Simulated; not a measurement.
**Single-point calculation, with input and output: GaN**

System: GaN (slab, 8 atoms in the cell).
Method: DFT PBEsol, scalar-relativistic, plane waves, PAW, no spin polarisation.

The structure derives from an entry of the Crystallography Open Database. It belongs to a series of runs on one base structure; here: the film alone at its places in the stack. Figures and captions count atoms from 1; the log counts them from 0 in places.

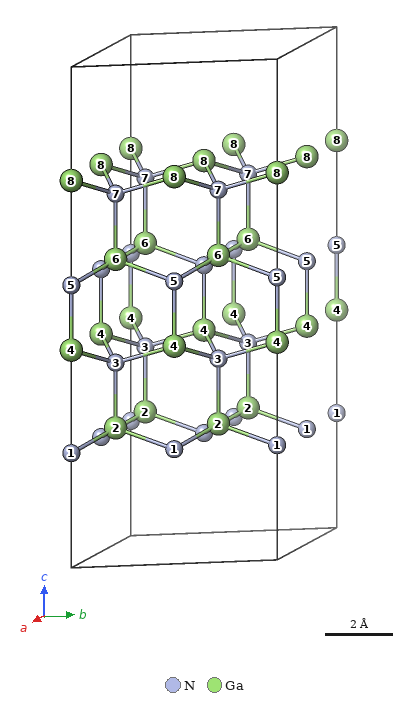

*The structure (ball-and-stick view of the 2 × 2 repeat of the cell, with the vacuum cut short, seen slightly off an axis; atoms are numbered from 1 in the order of the input). An atom can appear more than once, as a periodic image.*

Input:
```yaml
crystal:
  lattice:
    - [3.2062346808, 0.0, 0.0]
    - [-1.6031173404, 2.7766806841, 0.0]
    - [0.0, 0.0, 33.6219125844]
  atoms:
    - { symbol: "N", position: [0.0, 0.0, 0.5249349816] }
    - { symbol: Ga, position: [0.6666666667, 0.3333333333, 0.5419379821] }
    - { symbol: "N", position: [0.6666666667, 0.3333333333, 0.6013714212] }
    - { symbol: Ga, position: [0.0, 0.0, 0.6189187864] }
    - { symbol: "N", position: [0.0, 0.0, 0.6780465315] }
    - { symbol: Ga, position: [0.6666666667, 0.3333333333, 0.6956378853] }
    - { symbol: "N", position: [0.6666666667, 0.3333333333, 0.7554631851] }
    - { symbol: Ga, position: [0.0, 0.0, 0.7734722834] }
basis:
  ecutwfc: 420
kpoints:
  mp_grid: { grid: [12, 12, 1] }
hamiltonian:
  xc: pbesol
scf:
  occupations: { method: gaussian, width: 0.1 }
output:
  forces: true
  stress: true
  eigenvalues: true
  write_density: true
  write_potential: true
  elf: true
  volumetric_format: npy
efield:
  axis: 3
  dipole_correction: true
  ramp_width: 0.04
```

Launch command:
```bash
dft run input.yaml --threads 4 --pin off --max-ram 10240MiB --backend cpu --events-out ev --progress --plain --runs-dir out
```

What the program printed:
```
Engine: dft, x86_64-unknown-linux-gnu
Pseudopotentials: kind: paw
Pseudopotential: N, paw, valence charge 5, recommended cutoff 420 eV (normal), N.paw
Pseudopotential: Ga, paw, valence charge 13, recommended cutoff 420 eV (normal), Ga.paw
Functional definition: PBEsol
  exchange = pbesol_x
  correlation = pbesol_c
Crystal: 8 atoms, lattice volume = 299.325 Å³
Basis set: ecut = 420 eV, 5945 PW (Γ), exchange–correlation on 48×48×450 points (8 copies of the dense FFT grid, shifted against one another)
Bands: 44, of which v1, the nominal top of the filled ones, is band 36 counted from 1 (35 counted from 0)
Symmetry: 6 space group operations
Space group: P3m1 (ITA 156), of the structure as read, at distance tolerance 6.7e-5 Å
k-points: 19 of 144 (time reversal used)
Non-local potential: N, projectors of the file, l = 0: 2, l = 1: 2, l = 2: 1
Non-local potential: Ga, projectors of the file, l = 0: 2, l = 1: 2, l = 2: 3, l = 3: 1
PAW form: soft (Blöchl's): semilocal exchange-correlation on the pseudo side does not see the compensation charge
PAW frozen core: N, regenerated for the run's functional, and the local potential with it (the file was generated under x = pbe(κ = 0.804, μ = 0.2195149727645171), c = pbe(β = 0.06672455060314922))
PAW frozen core: Ga, regenerated for the run's functional, and the local potential with it (the file was generated under x = pbe(κ = 0.804, μ = 0.2195149727645171), c = pbe(β = 0.06672455060314922))
PAW one-centre angular grid: N, 110 points (default); XC on 64 Gauss nodes
PAW one-centre angular grid: Ga, 590 points (default); XC on 64 Gauss nodes
Initial density: superposition of atomic densities (neutral atoms: chi_scale 0, normalization atom), corrected by the library's trained network
Initial wavefunctions: pseudopotential atomic-orbital guess
Functional: x = pbesol(κ = 0.804, μ = 0.12345679012345678), c = pbesol(β = 0.046)
SCF iter   1: F=—  HF=-16487.975695 eV  |F-HF|=—  |Δ(HF+E_count)|=         —  Δρ=6.03e-3  dr2=1.19e-1  ethr=1.77e-3  p=0.168 e·Å  D=1.02e-1 V/Å  ΔV_dip=-3.42 eV  dr2_dipole=1.58e-3  V_vac-E_F(+/−)=3.70/7.12 eV  ⟨swp⟩=7.7  Hψ=3933  notcnv=0  defer=17
efield: sawtooth ramp at fractional position 0.1292 (placed from the atoms, in the widest stretch of the axis that holds none; the zero of the levels goes with the place), width 0.0400; the density the first Hamiltonian is built on has a dipole p = 0.168 e·Å; the dipole correction subtracts the counter field D = 1.02e-1 V/Å, which shifts the + side's vacuum level by -3.42 eV against the − side's; the planar-averaged density in the ramp window peaks in size at 1.2e-6 e/Å³
preconditioner: auto → LDOS  [metal: Δε(μ)=0.073 eV  Ē_g=15.392 eV  σ=0.100 eV  W_gap=0.35  n_scr=22 (ndim 8)  ℏωp=18.2 eV  f_vac=0.651  D(μ)=8.48/eV (n_scr^D=30)  β→1.0]
SCF iter   2: F=—  HF=-16487.961051 eV  |F-HF|=—  |Δ(HF+E_count)|=   1.46e-2  Δρ=4.54e-3  dr2=1.42e-1  ethr=1.65e-4  p=0.166 e·Å  D=1.01e-1 V/Å  ΔV_dip=-3.38 eV  dr2_dipole=3.93e-2  V_vac-E_F(+/−)=3.92/7.30 eV  ⟨swp⟩=2.0  Hψ=1778  notcnv=0  defer=43
SCF iter   3: F=—  HF=-16487.950182 eV  |F-HF|=—  |Δ(HF+E_count)|=   1.09e-2  Δρ=1.83e-3  dr2=1.18e-2  ethr=1.65e-4  p=0.165 e·Å  D=9.99e-2 V/Å  ΔV_dip=-3.36 eV  dr2_dipole=1.24e-4  V_vac-E_F(+/−)=3.94/7.30 eV  ⟨swp⟩=3.0  Hψ=1569  notcnv=0  defer=43
SCF iter   4: F=—  HF=-16487.950852 eV  |F-HF|=—  |Δ(HF+E_count)|=   6.71e-4  Δρ=1.36e-3  dr2=6.65e-3  ethr=1.64e-5  p=0.163 e·Å  D=9.87e-2 V/Å  ΔV_dip=-3.32 eV  dr2_dipole=2.60e-5  V_vac-E_F(+/−)=4.02/7.34 eV  ⟨swp⟩=2.1  Hψ=1426  notcnv=0  defer=43
SCF iter   5: F=—  HF=-16487.949834 eV  |F-HF|=—  |Δ(HF+E_count)|=   1.02e-3  Δρ=9.28e-4  dr2=3.22e-3  ethr=9.24e-6  p=0.163 e·Å  D=9.84e-2 V/Å  ΔV_dip=-3.31 eV  dr2_dipole=7.21e-5  V_vac-E_F(+/−)=4.04/7.35 eV  ⟨swp⟩=2.0  Hψ=1336  notcnv=0  defer=43
SCF iter   6: F=—  HF=-16487.949674 eV  |F-HF|=—  |Δ(HF+E_count)|=   1.60e-4  Δρ=5.30e-4  dr2=1.49e-3  ethr=4.47e-6  p=0.162 e·Å  D=9.82e-2 V/Å  ΔV_dip=-3.30 eV  dr2_dipole=1.09e-4  V_vac-E_F(+/−)=4.07/7.37 eV  ⟨swp⟩=2.5  Hψ=1439  notcnv=0  defer=43
SCF iter   7: F=—  HF=-16487.949788 eV  |F-HF|=—  |Δ(HF+E_count)|=   1.14e-4  Δρ=3.22e-4  dr2=5.44e-4  ethr=2.07e-6  p=0.163 e·Å  D=9.85e-2 V/Å  ΔV_dip=-3.31 eV  dr2_dipole=4.69e-5  V_vac-E_F(+/−)=4.06/7.38 eV  ⟨swp⟩=2.3  Hψ=1094  notcnv=0  defer=43
SCF iter   8: F=—  HF=-16487.949806 eV  |F-HF|=—  |Δ(HF+E_count)|=   1.82e-5  Δρ=2.12e-4  dr2=4.26e-4  ethr=7.55e-7  p=0.163 e·Å  D=9.88e-2 V/Å  ΔV_dip=-3.32 eV  dr2_dipole=8.49e-5  V_vac-E_F(+/−)=4.05/7.37 eV  ⟨swp⟩=2.7  Hψ=1351  notcnv=0  defer=43
SCF iter   9: F=—  HF=-16487.949807 eV  |F-HF|=—  |Δ(HF+E_count)|=   5.70e-7  Δρ=1.15e-4  dr2=1.65e-4  ethr=5.91e-7  p=0.164 e·Å  D=9.90e-2 V/Å  ΔV_dip=-3.33 eV  dr2_dipole=3.55e-5  V_vac-E_F(+/−)=4.04/7.37 eV  ⟨swp⟩=1.3  Hψ=806  notcnv=0  defer=43
SCF iter  10: F=—  HF=-16487.949812 eV  |F-HF|=—  |Δ(HF+E_count)|=   5.36e-6  Δρ=4.98e-5  dr2=1.86e-5  ethr=2.29e-7  p=0.164 e·Å  D=9.90e-2 V/Å  ΔV_dip=-3.33 eV  dr2_dipole=1.80e-8  V_vac-E_F(+/−)=4.04/7.37 eV  ⟨swp⟩=2.0  Hψ=863  notcnv=0  defer=43
SCF iter  11: F=—  HF=-16487.949707 eV  |F-HF|=—  |Δ(HF+E_count)|=   1.05e-4  Δρ=3.85e-5  dr2=2.01e-5  ethr=2.58e-8  p=0.164 e·Å  D=9.90e-2 V/Å  ΔV_dip=-3.33 eV  dr2_dipole=4.11e-6  V_vac-E_F(+/−)=4.04/7.37 eV  ⟨swp⟩=2.1  Hψ=1179  notcnv=0  defer=40
SCF iter  12: F=—  HF=-16487.949707 eV  |F-HF|=—  |Δ(HF+E_count)|=   1.39e-7  Δρ=2.24e-5  dr2=4.82e-6  ethr=2.58e-8  p=0.164 e·Å  D=9.89e-2 V/Å  ΔV_dip=-3.33 eV  dr2_dipole=6.26e-7  V_vac-E_F(+/−)=4.04/7.37 eV  ⟨swp⟩=1.7  Hψ=809  notcnv=0  defer=40
SCF iter  13: F=—  HF=-16487.949708 eV  |F-HF|=—  |Δ(HF+E_count)|=   9.40e-7  Δρ=1.12e-5  dr2=8.76e-7  ethr=6.70e-9  p=0.163 e·Å  D=9.88e-2 V/Å  ΔV_dip=-3.32 eV  dr2_dipole=1.20e-7  V_vac-E_F(+/−)=4.04/7.37 eV  ⟨swp⟩=2.1  Hψ=1054  notcnv=0  defer=40
SCF iter  14: F=—  HF=-16487.949709 eV  |F-HF|=—  |Δ(HF+E_count)|=   7.10e-7  Δρ=6.59e-6  dr2=2.27e-7  ethr=1.22e-9  p=0.163 e·Å  D=9.88e-2 V/Å  ΔV_dip=-3.32 eV  dr2_dipole=2.66e-8  V_vac-E_F(+/−)=4.05/7.37 eV  ⟨swp⟩=2.2  Hψ=1164  notcnv=0  defer=40
SCF iter  15: F=-16487.949709 eV  HF=-16487.949709 eV  |F-HF|=1.63e-7  |Δ(HF+E_count)|=   8.62e-8  Δρ=3.22e-6  dr2=4.54e-8  ethr=1.39e-10  p=0.163 e·Å  D=9.88e-2 V/Å  ΔV_dip=-3.32 eV  dr2_dipole=4.27e-9  V_vac-E_F(+/−)=4.05/7.37 eV  ⟨swp⟩=23.1  Hψ=7794  notcnv=0
SCF 1 converged in 15 iterations: F = -16487.949709 eV  dr2 = 4.54e-8
  greatest PAW one-centre occupation: 0.995 electrons in one spin orbital (limit 2), on the Ga atom at site 3 (counted from 0), in its partial waves of l = 2
```

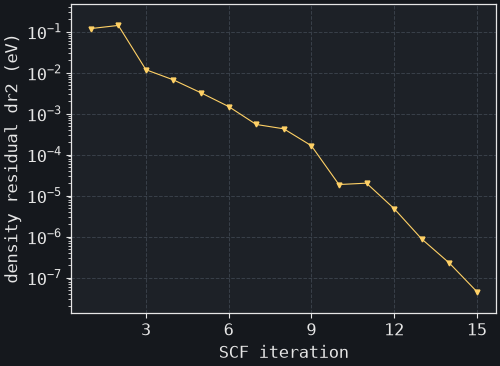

*Convergence of the self-consistent field: density residual dr2 against the SCF iteration.*

The residual falls almost steadily, with no more than small rises.

```
WARN: The output density's exchange-correlation potential varies sharply where the density is thin. Do not read a vacuum level from v_tot or v_xc, or from such a field of the output density. On a cell that repeats whose density bears no net charge and no dipole along the vacuum's axis use v_es (v_loc + v_h of the components); under efield.dipole_correction with no amplitude use v_es + v_field, which holds any external_charges[].barrier, or the levels of the report's work_function block, which leave it out; under a non-zero efield.amplitude the vacuum is tilted and has no level; on a cell that repeats and bears such a dipole with no correction it is tilted too, and efield.dipole_correction with no amplitude gives each side of its ramp a level where efield: is served; in a cell that repeats whose density bears a net charge (total_charge, or a fill off its count) it is curved and has none; of a slab under crystal.periodic whose density bears no net charge use v_es, which has a level on each side, short of where the two are joined; of another it falls or rises all the way out and has none; of a slab beside external_charges read slab_vacuum_level instead, which it has where they leave it neutral. The grid or the basis barely resolves most such structure, and the values can differ between equally converged runs; as a rule a tighter scf.convergence.dr2_threshold does not remove it. Where the density itself ripples (under the LDA too) a higher basis.ecutwfc lessens it. The files hold the spikes' plane waves up to the density's cutoff. Files: v_tot_of_output_density and the like, and their columns of v_z.tsv (output.write_potential); v_xc_of_output_density and the like, and their columns of v_comp_z.tsv (output.write_potential_components). Measured: with its Gaussian average of σ = 0.25 Å subtracted twice, the exchange-correlation potential is over 0.1 eV at 90 of the grid points where the equally averaged density (valence and model cores) is under 1e-3 e/Å³, and 0.367 eV at the most among them, at an averaged density of 5.1e-7 e/Å³. The input density's (outcome.potential() and, of a run that writes arrays, v_tot and v_xc) is over 0.1 eV, so measured, at 1084 points of its own thin density, 0.236 eV at the most. See output.write_potential in the manual, Limitations
SCF converged after 15 iterations
Free energy (F): -16487.949709 eV
Harris-Foulkes:  -16487.949709 eV  (|F-HF|=1.63e-7)
Internal energy: -16487.906081 eV  (E = F + TS)
E sigma→0 (E₀):  -16487.927895 eV
Entropy (-TS):   -0.043628 eV (-5.453 meV/atom)
Fermi energy:    -0.746589 eV
Dipole field:    D = 0.098873 V/Å  (p = 0.163554 e·Å, saw-weighted, corrected)
Work function:   Φ+ = 4.0439 eV   Φ− = 7.3682 eV
Levels:          The Fermi level and band energies are counted from a zero that moves with the ramp; work functions are not
--- Per-component energies (eV) ---
  E_band       = -833.809080
  E_kinetic    = 979.323032
  E_local      = -151747.625715  (includes V_loc(G=0)·N_el)
  E_nonlocal   = 1900.895167
  E_hartree    = 75154.892388
  E_xc         = -507.336140
  E_vxc        = -530.719712  (∫ρ·V_xc dr)
  E_paw        = -8301.288742  (= ΣΔE_a)
  E_vpaw       = -1744.624602  (= ΣTr[D̂ρ^β])
  E_aug_tail   = 0.000098  (compensation charges beyond the density's cutoff)
  E_efield     = 0.008086  (sawtooth field / dipole correction)
  E_vefield    = -0.801573  (∫n·V_field dr)
  E_ewald      = 66029.661438
  E_core_change = 3.564307  (= ΣΔE_core)
  E_smearing   = -0.043628  (= −TS)
  E_closure    = -0.000000  (closes the sum)
  Σ components = -16487.949709   (vs F -16487.949709, Δ=0.00e0)
--- Forces (eV/Å), atoms counted from 1 ---
  atom   1  N      0.00000000    -0.00000000     1.33111076
  atom   2  Ga    -0.00000000     0.00000000    -1.62439948
  atom   3  N      0.00000000     0.00000000     0.78889249
  atom   4  Ga     0.00000000    -0.00000000    -0.71229459
  atom   5  N      0.00000000    -0.00000000     0.57489642
  atom   6  Ga    -0.00000000     0.00000000    -0.51844808
  atom   7  N     -0.00000000     0.00000000     0.46116687
  atom   8  Ga     0.00000000    -0.00000000    -0.30101385
  max |Σ_I F_I| component: 8.95e-5 eV/Å
--- Stress (GPa, compression-positive) ---
       -1.148448      -0.000000       0.000000
       -0.000000      -1.148448      -0.000000
        0.000000      -0.000000      -0.058624
  P = ⅓ Tr σ = -0.7852 GPa (-7.852 kbar)
--- Band table (eV; the first three rows and the last of 19) ---
  k-point 0: bands = ["-18.2474", "-17.5050", "-16.5980", "-16.4828", "-16.4828", "-16.2949", "-16.2949", "-16.2489", "-15.6846", "-15.6846", "-15.4480", "-15.4480", "-15.2297", "-15.1456", "-14.7896", "-14.7896", "-14.5446", "-14.5446", "-14.2179", "-13.7656", "-13.7656", "-13.5030", "-13.5030", "-12.7903", "-8.4436", "-6.3638", "-4.2042", "-3.4939", "-3.4939", "-2.6710", "-2.6710", "-1.9160", "-1.7643", "-1.7643", "-0.8555", "-0.4430", "-0.4430", "1.2222", "1.6543", "2.4530", "3.1802", "3.6518", "3.8819", "4.9439"]
  k-point 1: bands = ["-18.1998", "-17.4628", "-16.5560", "-16.4866", "-16.4734", "-16.3050", "-16.2925", "-16.2070", "-15.6742", "-15.6725", "-15.4620", "-15.4478", "-15.1930", "-15.1067", "-14.7772", "-14.7767", "-14.5580", "-14.5446", "-14.1787", "-13.7531", "-13.7526", "-13.5120", "-13.5034", "-12.7443", "-8.3576", "-6.3314", "-4.4074", "-3.8081", "-3.6152", "-3.1328", "-2.7823", "-2.4211", "-1.8722", "-1.4824", "-0.9938", "-0.7652", "-0.5473", "1.5145", "2.0366", "2.8323", "3.3215", "3.9930", "4.0343", "5.0509"]
  k-point 2: bands = ["-18.0793", "-17.3529", "-16.4848", "-16.4505", "-16.4471", "-16.3204", "-16.2826", "-16.1024", "-15.6408", "-15.6309", "-15.4872", "-15.4454", "-15.0998", "-15.0108", "-14.7445", "-14.7235", "-14.5835", "-14.5431", "-14.0759", "-13.7177", "-13.6999", "-13.5319", "-13.5032", "-12.6066", "-8.1238", "-6.3535", "-5.1814", "-4.5055", "-3.9286", "-3.7871", "-3.2486", "-3.0723", "-2.1536", "-1.9378", "-1.1375", "-0.8206", "-0.8125", "2.0788", "2.7679", "3.5304", "3.7172", "4.3481", "4.7082", "5.2577"]
  k-point 18: bands = ["-17.7364", "-16.9915", "-16.4483", "-16.3787", "-16.3340", "-16.2396", "-16.0926", "-15.6763", "-15.5968", "-15.5198", "-15.4422", "-14.8420", "-14.7636", "-14.6928", "-14.6211", "-14.5465", "-14.2419", "-13.7888", "-13.6443", "-13.5796", "-13.5163", "-13.4649", "-12.5566", "-11.4548", "-8.5802", "-8.0610", "-7.3917", "-7.1219", "-6.3303", "-5.9773", "-5.2883", "-4.8403", "-4.0617", "-3.8136", "-2.8214", "-0.7465", "0.2081", "3.0291", "4.2394", "4.5323", "5.1258", "5.7106", "6.0857", "6.4411"]
```

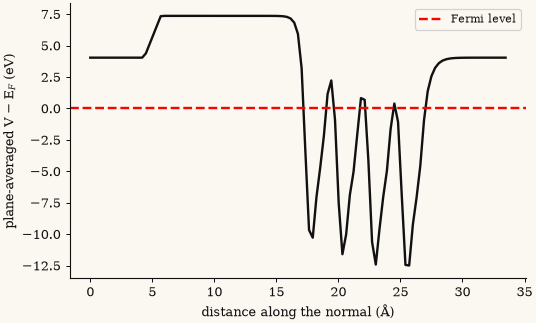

*Plane average of the electrostatic potential energy of an electron across the cell, from the Fermi level.*

The vacuum level lies 4.04 eV above the Fermi level on the upper side and 7.37 eV on the lower.

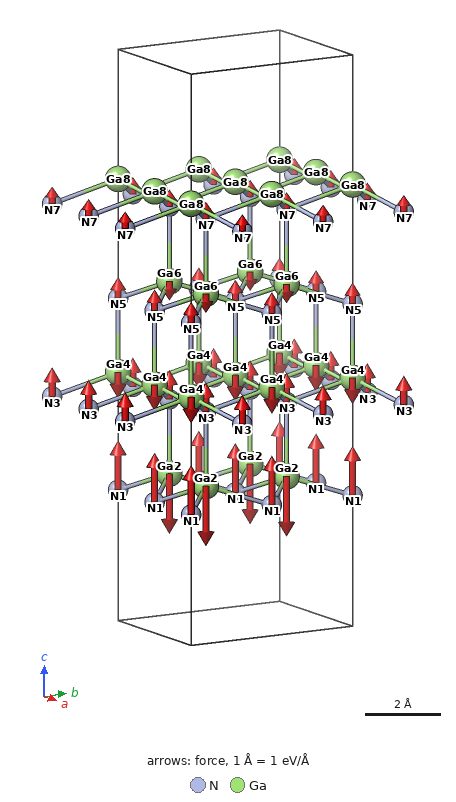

*Forces on the atoms as red arrows (ball-and-stick view of the 2 × 2 repeat of the cell, with the vacuum cut short, seen slightly off an axis; bonded neighbours outside the cell are drawn too; atoms are numbered from 1 in the order of the input).*

The largest act on Ga2 (1.62 eV/Å); N1 (1.33 eV/Å); N3 (0.79 eV/Å); Ga4 (0.71 eV/Å), among others. The geometry is not a stationary point of this energy.

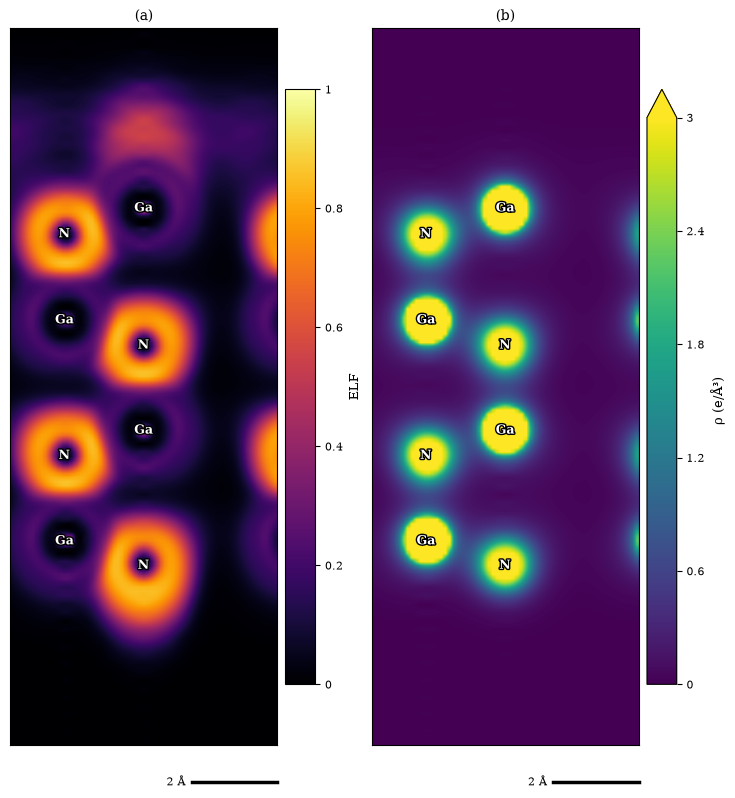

*(a) ELF; (b) valence pseudo-density on the (110) plane of the calculation cell, a cut from vacuum to vacuum.*

Atoms in the plane: N and Ga. Ga–N (1.94 Å): ρ is about 0.76 e/Å³ halfway; the ELF is about 0.50 at the midpoint. Ga–N (1.99 Å): the density is about 0.67 e/Å³ at the midpoint; the ELF is about 0.45 at the midpoint. The density dies away to nearly zero in the vacuum. The fields are those of the smooth PAW valence density.

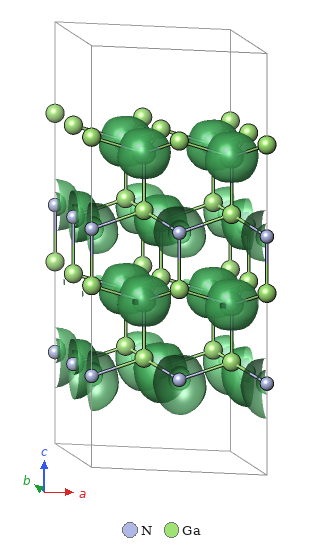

*Isosurface of the ELF at 0.65 (green), seen slightly off an axis. Only the valence region is drawn (cores and ρ < 0.01 e/Å³ removed). Sticks mark near contacts.*

Along the contacts the grid gives the following. Ga–N (1.94 Å): the ELF is about 0.50 at the midpoint. Ga–N (1.99 Å): the ELF is about 0.45 at the midpoint.

Key numbers:

| quantity | value |
| --- | --- |
| outcome | converged |
| electrons treated | 72 |
| free energy | −16487.9497 eV |
| work function, top face | 4.04 eV |
| work function, bottom face | 7.37 eV |
| Fermi energy | −0.747 eV |
| gap on the k-point mesh | none (metallic) |
| work function (upper face) | 4.04 eV |
| largest force (length of the vector) | 1.624 eV/Å |
| hardware | 4 threads of Intel Xeon @ 3.00GHz (Skylake/Cascade Lake), 32 GiB of memory available, shared host |
| wall time | 9 s (CPU time 34 s) |
| peak memory | 0.78 GiB |

Remarks:

The program warns: the exchange-correlation potential is rough where the density is thin.
